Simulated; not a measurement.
Single-point calculation of Si₃₁N

Si₃₁N (defect cell, 32 atoms in the cell), computed with DFT PBE, scalar-relativistic, plane waves, PAW, spin-polarised.

The structure derives from a Materials Project entry. Figures and captions count atoms from 1; the log counts them from 0 in places.

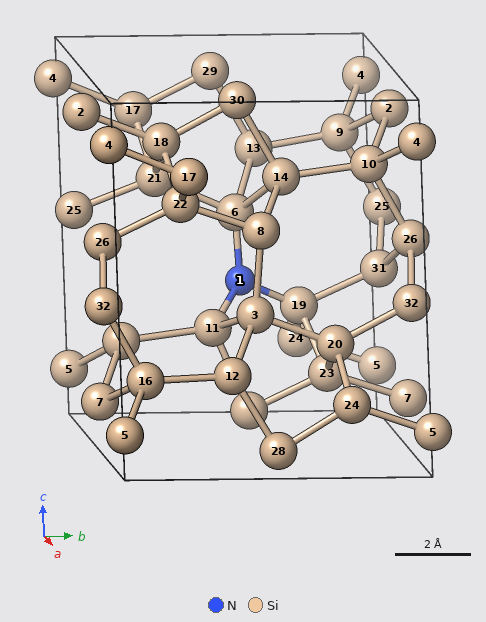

Fig. 1: The structure (ball-and-stick view of the cell of the calculation, seen slightly off an axis; atoms are numbered from 1 in the order of the input). An atom can appear more than once, as a periodic image.

**Input**
```yaml
crystal:
  lattice:
    - [-1.0e-06, -7.691861, 0.0]
    - [6.1674, 1.922965, 6.288814]
    - [-7.661131, 1.922965, 6.288814]
  atoms:
    - { symbol: "N", position: [0.2742890484, 0.5241509814, 0.3976304138] }
    - { symbol: Si, position: [0.4655454893, 0.9963151527, 0.8836111796] }
    - { symbol: Si, position: [0.7101362175, 0.49399219, 0.3838133952] }
    - { symbol: Si, position: [0.9735472219, 0.9933398076, 0.8854311902] }
    - { symbol: Si, position: [0.031634163, 0.0006380216, 0.1251846565] }
    - { symbol: Si, position: [0.2908821779, 0.5132348581, 0.5812280184] }
    - { symbol: Si, position: [0.5175580838, 0.0128650419, 0.1236934513] }
    - { symbol: Si, position: [0.7889174569, 0.5093833169, 0.6207031487] }
    - { symbol: Si, position: [0.1632760016, 0.8839349162, 0.7671248851] }
    - { symbol: Si, position: [0.6659542704, 0.888134088, 0.7727610619] }
    - { symbol: Si, position: [0.392699506, 0.4091245663, 0.2939266894] }
    - { symbol: Si, position: [0.8882718885, 0.3819177199, 0.2537093364] }
    - { symbol: Si, position: [0.0991602352, 0.6140791271, 0.7168082767] }
    - { symbol: Si, position: [0.5833049502, 0.616287557, 0.7269730698] }
    - { symbol: Si, position: [0.3277763105, 0.1216735143, 0.2502946157] }
    - { symbol: Si, position: [0.8284281656, 0.1092945762, 0.2328529144] }
    - { symbol: Si, position: [0.0228918958, 0.241115579, 0.8074543687] }
    - { symbol: Si, position: [0.5110681014, 0.2438980232, 0.8104084439] }
    - { symbol: Si, position: [0.271895057, 0.7122860704, 0.3293154705] }
    - { symbol: Si, position: [0.7656166877, 0.7404565507, 0.314556259] }
    - { symbol: Si, position: [0.2397046321, 0.2649789158, 0.6655240458] }
    - { symbol: Si, position: [0.7398201226, 0.2594066831, 0.6853752955] }
    - { symbol: Si, position: [0.4839224222, 0.7588219581, 0.1874747925] }
    - { symbol: Si, position: [0.9974259434, 0.7475653536, 0.1932974339] }
    - { symbol: Si, position: [0.1452927188, 0.0157980522, 0.5664335613] }
    - { symbol: Si, position: [0.6457032754, 0.0185024101, 0.5699057091] }
    - { symbol: Si, position: [0.3886135504, 0.5180724299, 0.0727863488] }
    - { symbol: Si, position: [0.893339046, 0.5210553391, 0.0549710499] }
    - { symbol: Si, position: [0.1059182211, 0.4809893457, 0.9240613689] }
    - { symbol: Si, position: [0.5925710426, 0.4807948522, 0.9325571239] }
    - { symbol: Si, position: [0.3509490751, 0.9626545781, 0.4388996607] }
    - { symbol: Si, position: [0.8514741868, 0.9782988154, 0.4359346082] }
magnetization:
  spin_polarized: true
basis:
  ecutwfc: 420
  fft_grid_basis: typed
kpoints:
  mp_grid: { grid: [2, 2, 1] }
hamiltonian:
  xc: pbe
  pseudopotentials: { kind: paw }
scf:
  occupations: { method: gaussian, width: 0.05 }
  n_extra_bands: 12
output:
  forces: true
  stress: false
  eigenvalues: true
  bader: false
  write_density: false
  volumetric_format: npy
  populations: true
  band_densities:
    - { e_range: [-0.25, 0.25] }
    - { e_range: [-1.2, 0.0] }
    - { e_range: [0.0, 1.2] }
  dos:
    e_range: [-30, 8]
    de: 0.02
    method: { smearing: { sigma: 0.03, scheme: gaussian } }
    projected: { site_lists: { "N": ["N"], Si: [Si] } }
checkpoint:
  read: start.run
  write: ck
  compress: false
  write_wavefunctions: false
  write_every: 100000
```

Machine: 4 threads of Arm Neoverse V1, 24 GiB of memory available, shared host.

Run as:
```bash
dft run input.yaml --threads 4 --pin off --max-ram 10240MiB --backend cpu --events-out ev --progress --plain --runs-dir out
```

**Output**
```
Warning: checkpoint.read: spin seed differs: saved 4a516dbbef90…, current f8881658cbcc…; the loaded state replaces the seed-built initial guess (but the starting_ns of a DFT+U solve that opens without the state's occupation matrices), so the run may converge into the producing seed's basin, or, where the symmetry group that follows from this deck's starting moments and starting_ns does not hold the saved magnetisation, lose that magnetisation at its first build. Where atoms have moved since the state was saved, this difference can also decide whether moments are moved with them. A self-consistent run of this deck without the state starts from its starting moments and, under a DFT+U term, its starting_ns
scf.n_extra_bands = 12 over 65 filled bands (N_el = 129.0): the run solves 77 bands
Engine: dft, aarch64-unknown-linux-gnu
Pseudopotentials: kind: paw
Pseudopotential: N, paw, valence charge 5, recommended cutoff 420 eV (normal), N.paw
Pseudopotential: Si, paw, valence charge 4, recommended cutoff 420 eV (normal), Si.paw
Functional definition: PBE
  parameter kappa = 0.804
  parameter beta = 0.06672455060314922
  exchange = pbe_x(kappa = kappa, mu = beta*pi^2/3)
  correlation = pbe_c(beta = beta)
Crystal: 32 atoms, lattice volume = 668.923 Å³
Basis set: ecut = 420 eV, 13067 PW (Γ), exchange–correlation on 108×128×144 points (8 copies of the dense FFT grid, shifted against one another)
Bands: 77, of which v1, the nominal top of the filled ones, is band 65 counted from 1 (64 counted from 0)
Symmetry: 1 space group operations
Space group: P1 (ITA 1), of the structure as read, at distance tolerance 8.7e-5 Å
k-points: 4
Non-local potential: N, projectors of the file, l = 0: 2, l = 1: 2, l = 2: 1
Non-local potential: Si, projectors of the file, l = 0: 2, l = 1: 2, l = 2: 2
PAW form: soft (Blöchl's): semilocal exchange-correlation on the pseudo side does not see the compensation charge
PAW one-centre angular grid: N, 110 points (default); XC on 64 Gauss nodes
PAW one-centre angular grid: Si, 110 points (default); XC on 64 Gauss nodes
Initial density: read from a saved state, or passed on in memory by an earlier SCF of this step, an earlier step, the calling program or the single point that the run made first
Stability of the state it starts from, as read at its close in the collinear treatment: not read negative (Ritz values of 1 − χ₀K, real part plus size of imaginary part, from 0.77 to 0.83, by its mixing steps under no symmetry); its run was given moments
Initial wavefunctions: pseudopotential atomic-orbital guess
Functional: x = pbe(κ = 0.804, μ = 0.2195149727645171), c = pbe(β = 0.06672455060314922)
iter 1 solved again at ethr=2.66e-7 eV; its pass at ethr=3.10e-3 eV (dr2=3.44e-4 eV) is discarded
SCF iter   1: F=—  HF=-20090.070204 eV  |F-HF|=—  |Δ(HF+E_count)|=         —  Δρ=2.58e-7 (↑2.43e-7 ↓2.58e-7)  dr2=2.03e-9  dr2_m=2.48e-11  M=-0.000 μB ∫|m|=0.000 μB  β_m=0.30  ethr=2.66e-7  ⟨swp⟩=3.8  Hψ=5262  notcnv=0
eigensolver tolerance schedule: the retry pair's looser diagonalisation over-reported the residual by 169546.41 of it (diagonalisation noise at an unbounded share of the residual, at the tolerance the schedule requests for it); recorded, not acted on — ethr = c·dr2/N_el stays at c = 1.0e-1
preconditioner: auto → Resta (q_TF=auto, 2.074 Å⁻¹)  ε∞=6.7  [insulator: Δε(μ)=0.266 eV  Ē_g=6.851 eV  σ=0.050 eV  W_gap=1.00  n_scr=106 (ndim 8)  ℏωp=16.3 eV  f_vac=0.000  D(μ)=0.01/eV (n_scr^D=0)  ε∞_Penn≈6.7]
spin=Collinear: Resta preconditioning applied to the charge; magnetization (m = ρ↑ − ρ↓) channel mixes plain (no charge-response kernel on spin).
SCF iter   2: F=—  HF=-20090.070118 eV  |F-HF|=—  |Δ(HF+E_count)|=   8.61e-5  Δρ=1.02e-7 (↑1.02e-7 ↓9.31e-8)  dr2=3.82e-10  dr2_m=1.57e-11  M=-0.000 μB ∫|m|=0.000 μB  β_m=0.28  ethr=1.57e-12  ⟨swp⟩=12.2  Hψ=2930  notcnv=0
SCF iter   3: F=-20090.070118 eV  HF=-20090.070118 eV  |F-HF|=1.16e-10  |Δ(HF+E_count)|=  5.82e-11  Δρ=7.79e-8 (↑7.75e-8 ↓7.79e-8)  dr2=2.30e-10  dr2_m=1.12e-11  M=-0.000 μB ∫|m|=0.000 μB  ethr=1.00e-12  ⟨swp⟩=1.0  Hψ=1268  notcnv=0
SCF 1 converged in 3 iterations: F = -20090.070118 eV  dr2 = 2.30e-10
  greatest PAW one-centre occupation: 0.796 electrons in one spin orbital (limit 2), on the N atom at site 0 (counted from 0), in its partial waves of l = 0
NSCF: frozen V_eff on 1 k-points
SCF converged after 3 iterations
Magnetization: -0.0000 μB (64.5000 up, 64.5000 down)
Absolute magnetization: 0.0000 μB (∫|ρ↑−ρ↓|, with the PAW one-centre terms)
Spin contamination: 0.0000 ħ² per cell (⟨S²⟩ above its minimum at these occupations)
Per-site moments (μB) at R_I (Å): [(-9.87168371180316e-7, 0.7598798447014594), (-8.388905451400035e-9, 0.9727991195080764), (3.3851393113799633e-7, 0.9633818219904371), (2.5721625150074634e-8, 0.9783393348197282), (-4.7423180133580085e-8, 0.9783393348197282), (-1.727106546947366e-7, 0.7598798447014594), (1.5866946105077526e-8, 0.9788872890338634), (-9.13289006632771e-8, 0.9665063236660034), (-2.6539028509991966e-8, 0.9817332585021079), (-4.43713911843281e-8, 0.9860495315240974), (-2.1279655707734248e-7, 0.7904547481615255), (-5.685042325671064e-7, 0.9876294406438073), (2.417971784325153e-7, 0.9764765825911991), (2.5660790163090987e-7, 0.9890152288893519), (2.5461703482522886e-7, 0.9846191612403098), (1.881366925276563e-7, 0.9859790876544757), (2.545959328226424e-9, 0.956031443239358), (-2.1597002772620394e-8, 0.9566392630821978), (-1.458263442973744e-7, 0.7677903000990605), (-1.2365526184846978e-7, 0.9579122643692736), (1.617311199785004e-7, 0.9590044924280615), (1.553089350976945e-8, 0.9572917920058631), (1.6390312791592197e-7, 0.9555744487498354), (1.6715826546388067e-7, 0.9574764644527228), (-5.435880793150293e-8, 0.9590044924280615), (-2.228885409775556e-8, 0.9572917920058631), (1.8741682902997563e-7, 0.9555744487498354), (1.6786974856575387e-7, 0.9574764644527228), (-3.45878514331739e-8, 0.956031443239358), (-1.5045840352348405e-8, 0.9566392630821978), (1.6973395230701227e-7, 0.9616562968439951), (-1.4302913283329498e-8, 0.9579122643692736)]
Free energy (F): -20090.070118 eV
Harris-Foulkes:  -20090.070118 eV  (|F-HF|=1.16e-10)
Internal energy: -20090.070106 eV  (E = F + TS)
E sigma→0 (E₀):  -20090.070112 eV
Entropy (-TS):   -0.000012 eV (-0.000 meV/atom)
Fermi energy:    5.885700 eV
--- Per-component energies (eV) ---
  E_band       = 63.570901
  E_kinetic    = 1367.425002
  E_local      = -1480.208870  (includes V_loc(G=0)·N_el)
  E_nonlocal   = 842.964678
  E_hartree    = 471.164859
  E_xc         = -1763.099123
  E_vxc        = -1515.149574  (∫ρ·V_xc dr)
  E_paw        = -16021.177277  (= ΣΔE_a)
  E_vpaw       = -93.790286  (= ΣTr[D̂ρ^β])
  E_aug_tail   = 0.000285  (compensation charges beyond the density's cutoff)
  E_ewald      = -3507.139660
  E_smearing   = -0.000012  (= −TS)
  E_closure    = 0.000000  (closes the sum)
  Σ components = -20090.070118   (vs F -20090.070118, Δ=0.00e0)
--- Forces (eV/Å), atoms counted from 1 ---
  atom   1  N     -0.01843414    -0.01031146    -0.00661520
  atom   2  Si    -0.01936355    -0.00253944     0.01350639
  atom   3  Si     0.00567211    -0.00618602     0.00841594
  atom   4  Si    -0.00582966     0.00054919     0.00055272
  atom   5  Si    -0.00739885     0.01534480     0.00753460
  atom   6  Si     0.02655910     0.00009203    -0.02332054
  atom   7  Si    -0.01477766     0.01033955     0.00570234
  atom   8  Si     0.00124561     0.00163799    -0.01618958
  atom   9  Si     0.01698380     0.00667835    -0.00356979
  atom  10  Si     0.00412117     0.00261221    -0.01649117
  atom  11  Si    -0.00424826     0.00469475     0.00272225
  atom  12  Si    -0.02509666    -0.00525453    -0.01974675
  atom  13  Si    -0.00716871    -0.00840421    -0.00068628
  atom  14  Si     0.00197628     0.00295940     0.01391317
  atom  15  Si     0.00067992    -0.01577555    -0.01877319
  atom  16  Si     0.00866660    -0.00933179     0.00635548
  atom  17  Si    -0.01772585    -0.01743486     0.01991548
  atom  18  Si    -0.01020541     0.00351457     0.00482971
  atom  19  Si     0.00950980    -0.00286543     0.01143242
  atom  20  Si     0.00051033     0.03138555    -0.00682385
  atom  21  Si     0.00299813    -0.00464379    -0.00327258
  atom  22  Si     0.01039962     0.01417842    -0.00790710
  atom  23  Si    -0.00340950    -0.00940072     0.01473148
  atom  24  Si     0.00228207    -0.00907007     0.01899312
  atom  25  Si     0.00902795    -0.00912667     0.00133218
  atom  26  Si    -0.00315735     0.00303157    -0.01691670
  atom  27  Si    -0.00052098     0.00678477     0.02083666
  atom  28  Si     0.00132768     0.00529580     0.00159501
  atom  29  Si     0.00901975    -0.00723891    -0.00920188
  atom  30  Si     0.00497240    -0.00462656    -0.00429818
  atom  31  Si     0.00346569     0.00959826    -0.00095458
  atom  32  Si     0.01791895     0.00351091     0.00239745
  max |Σ_I F_I| component: 1.91e-6 eV/Å
--- Band table (eV; the first three rows and the last of 8) ---
  k-point 0 ↑: bands = ["-10.4396", "-6.1065", "-5.4153", "-4.9563", "-4.2594", "-4.1034", "-4.0799", "-3.9038", "-3.8811", "-3.8139", "-3.7283", "-3.5216", "-3.3020", "-3.2260", "-2.7197", "-2.4587", "-2.0260", "-1.9383", "-1.6020", "-1.3850", "-1.0214", "-0.8602", "-0.8198", "-0.6507", "-0.4493", "-0.2848", "-0.1085", "0.1434", "0.2545", "0.7333", "1.1490", "1.2801", "1.4356", "1.5655", "1.8436", "1.9810", "2.0771", "2.3264", "2.4001", "2.4953", "2.5332", "2.7802", "2.9912", "3.0097", "3.1035", "3.1534", "3.1958", "3.2176", "3.3624", "3.4591", "3.6037", "3.6910", "3.7222", "3.7589", "3.9985", "4.2119", "4.2395", "4.5162", "4.6790", "4.8934", "4.9773", "5.0734", "5.2872", "5.5556", "5.7527", "6.3412", "6.4651", "6.6056", "6.9235", "7.0885", "7.1821", "7.2478", "7.4008", "7.5196", "7.6185", "7.6645", "7.8256"]
  k-point 1 ↑: bands = ["-10.4391", "-5.8756", "-5.6611", "-4.9458", "-4.7581", "-4.1223", "-4.0976", "-4.0326", "-4.0197", "-3.7052", "-3.5573", "-3.1273", "-2.9992", "-2.8428", "-2.7300", "-2.4560", "-2.0343", "-1.7095", "-1.4364", "-1.3253", "-1.1728", "-1.0180", "-0.9101", "-0.6373", "-0.6104", "-0.4973", "-0.3559", "-0.1492", "0.0299", "0.4831", "0.9526", "1.1747", "1.3681", "1.3854", "1.6222", "2.0047", "2.0713", "2.2148", "2.3810", "2.6845", "2.8670", "2.9078", "3.0093", "3.1319", "3.1346", "3.2380", "3.4194", "3.5269", "3.6800", "3.7855", "3.9474", "3.9840", "4.0311", "4.0713", "4.1418", "4.2769", "4.3441", "4.6119", "4.7200", "4.7732", "4.8756", "4.9362", "4.9553", "5.0697", "5.4786", "6.3571", "6.6209", "6.7281", "6.8192", "7.0103", "7.1666", "7.2020", "7.2766", "7.4057", "7.5205", "7.5495", "7.5810"]
  k-point 2 ↑: bands = ["-10.4379", "-5.6570", "-5.4448", "-5.0468", "-4.9542", "-4.5718", "-4.2992", "-3.8175", "-3.7284", "-3.6776", "-3.5609", "-3.4533", "-3.2189", "-3.0829", "-2.8973", "-2.5909", "-2.2329", "-1.9104", "-1.5512", "-1.3348", "-0.9969", "-0.9099", "-0.4994", "-0.2302", "-0.0523", "0.3548", "0.6140", "0.7789", "0.9748", "1.1322", "1.1898", "1.2350", "1.4084", "1.6005", "1.7610", "1.8423", "1.9280", "1.9741", "2.0604", "2.1907", "2.3762", "2.5010", "2.5460", "2.6903", "2.8208", "2.8654", "2.9622", "3.0468", "3.1010", "3.1722", "3.2844", "3.3753", "3.4535", "3.4983", "3.5538", "3.8457", "3.9183", "4.0792", "4.1295", "4.3533", "4.3807", "4.4657", "4.7309", "5.0904", "6.0497", "6.6449", "7.0458", "7.3669", "7.4500", "7.5762", "7.7505", "7.8768", "7.9618", "8.0664", "8.1643", "8.2689", "8.3099"]
  k-point 3 ↓: bands = ["-10.4376", "-5.4969", "-5.3843", "-5.1425", "-4.8618", "-4.6145", "-4.5618", "-4.3655", "-4.0875", "-3.7652", "-3.4539", "-3.3247", "-2.8326", "-2.6916", "-2.4037", "-2.2327", "-1.9748", "-1.8447", "-1.4758", "-1.3626", "-1.1364", "-0.9797", "-0.8098", "-0.6071", "-0.0831", "0.1130", "0.4383", "0.6114", "0.7622", "0.8627", "1.0254", "1.1111", "1.2143", "1.3627", "1.6162", "1.7594", "1.9556", "2.0555", "2.2112", "2.2890", "2.3478", "2.4228", "2.4710", "2.6238", "2.7092", "2.8187", "2.8728", "3.0801", "3.2807", "3.4392", "3.6376", "3.7524", "3.8261", "3.8472", "3.8830", "4.0127", "4.2625", "4.3160", "4.3496", "4.4920", "4.5179", "4.6561", "4.7119", "4.7712", "6.0189", "6.3939", "7.1885", "7.2584", "7.4667", "7.5941", "7.6266", "7.6554", "7.7886", "8.0290", "8.0541", "8.2087", "8.2530"]
--- Löwdin populations: 32 sites ---
  site symbol       q [e]    m [muB]
     0      N      5.7832    -0.0000
     1     Si      3.9643    -0.0000
     2     Si      3.9753     0.0000
     3     Si      3.9624     0.0000
     4     Si      3.9559    -0.0000
     5     Si      3.5876    -0.0000
     6     Si      3.9446     0.0000
     7     Si      3.9597    -0.0000
     8     Si      3.9519    -0.0000
     9     Si      3.9469    -0.0000
    10     Si      3.6079    -0.0000
    11     Si      3.9101    -0.0000
    12     Si      3.9706     0.0000
    13     Si      3.9823     0.0000
    14     Si      3.9737     0.0000
    15     Si      3.9533     0.0000
    16     Si      3.9723     0.0000
    17     Si      3.9757    -0.0000
    18     Si      3.6231    -0.0000
    19     Si      3.9747    -0.0000
    20     Si      4.0082     0.0000
    21     Si      3.9795     0.0000
    22     Si      4.0101     0.0000
    23     Si      3.9962     0.0000
    24     Si      3.9519    -0.0000
    25     Si      3.9560    -0.0000
    26     Si      3.9744     0.0000
    27     Si      3.9600     0.0000
    28     Si      3.9397    -0.0000
    29     Si      3.9551    -0.0000
    30     Si      3.9703     0.0000
    31     Si      3.9571    -0.0000
  spilling = 0.010589 (of n_electrons = 129.000000)
--- Band densities, each state counted as filled ---
  window                                       electrons  max residual (eV)  cut levels
  e_range: [-0.25, 0.25]             0.750000 + 0.750000             2.5e-5           0
  e_range: [-1.2, 0]                 4.250000 + 4.250000             1.5e-6           0
  e_range: [0, 1.2]                  3.500000 + 3.500000             1.3e-4           0
```

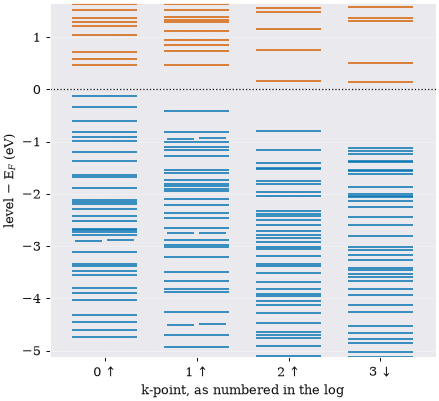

Fig. 2: Kohn–Sham levels near the Fermi level (dotted) at the few k-points that the log prints; levels within 0.02 eV of each other stand side by side. The system is metallic on the full mesh.

**Summary**

- outcome: converged
- electrons treated: 129
- free energy: −20090.0701 eV
- Fermi energy: 5.886 eV
- gap on the k-point mesh: none (metallic)
- net moment of the cell: 0.00 μB
- integrated absolute moment: 0.00 μB
- largest force (length of the vector): 0.035 eV/Å
- wall time: 13 s (CPU time 49 s)
- peak memory: 1.7 GiB

**Remarks**

Warnings of the run: the state was not tested for a lower one. The k-point mesh is coarse for a cell of this size, so the results may not be converged.
